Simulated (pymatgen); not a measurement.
# Powder pattern of BaRu₂As₂

BaRu₂As₂ (space group I4/mmm, No. 139), with a = 4.171 Å and c = 12.425 Å (computed by DFT). This is a computed pattern, not a measured one: kinematic X-ray intensities for Cu Kα radiation (1.5418 Å) from 10° to 90°, with a B factor of 0.7 Å² and neutral spherical atoms. Lines under 0.5 % of the strongest are left out.

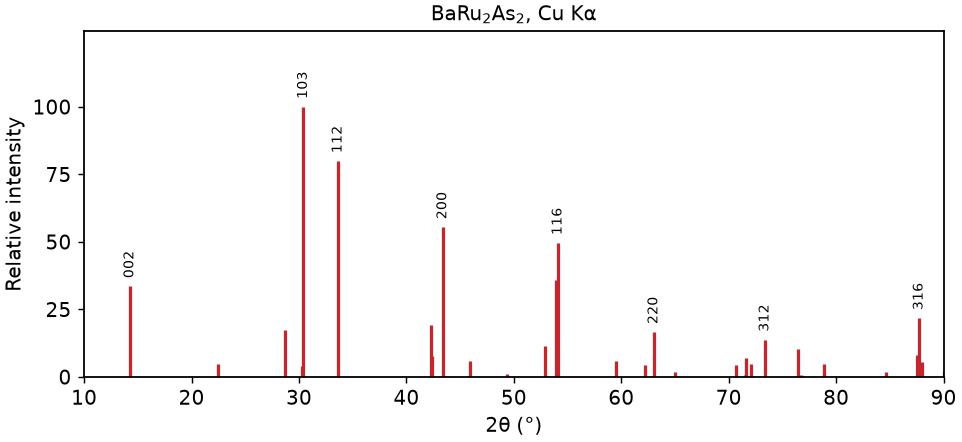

The strongest line is (103) at 2θ = 30.41°, which by Bragg's law belongs to a spacing of 2.939 Å. The next strongest, (112) at 33.64°, reaches 80 % of it. Beyond 58° no line exceeds 22 %; atomic scattering factors for X-rays fall with angle. The lines (002), (004) and (008) are orders of reflection by the same planes, stacked along the long c axis. Towards low angles the pattern ends with (002) at 14.26°, from planes 6.213 Å apart.

The nine strongest lines:

| 2θ (°) | d (Å) | hkl | planes | relative intensity |
| --- | --- | --- | --- | --- |
| 14.26 | 6.213 | 002 | 2 | 34 |
| 28.74 | 3.106 | 004 | 2 | 17 |
| 30.41 | 2.939 | 103 | 8 | 100 |
| 33.64 | 2.664 | 112 | 8 | 80 |
| 42.25 | 2.139 | 114 | 8 | 19 |
| 43.39 | 2.086 | 200 | 4 | 55 |
| 53.91 | 1.701 | 213 | 16 | 36 |
| 54.11 | 1.695 | 116 | 8 | 50 |
| 87.73 | 1.113 | 316 | 16 | 22 |

The run (pymatgen, X-ray powder pattern, BaAs2Ru2) took 1.4 s on 1 thread of Arm Neoverse V1, shared host.
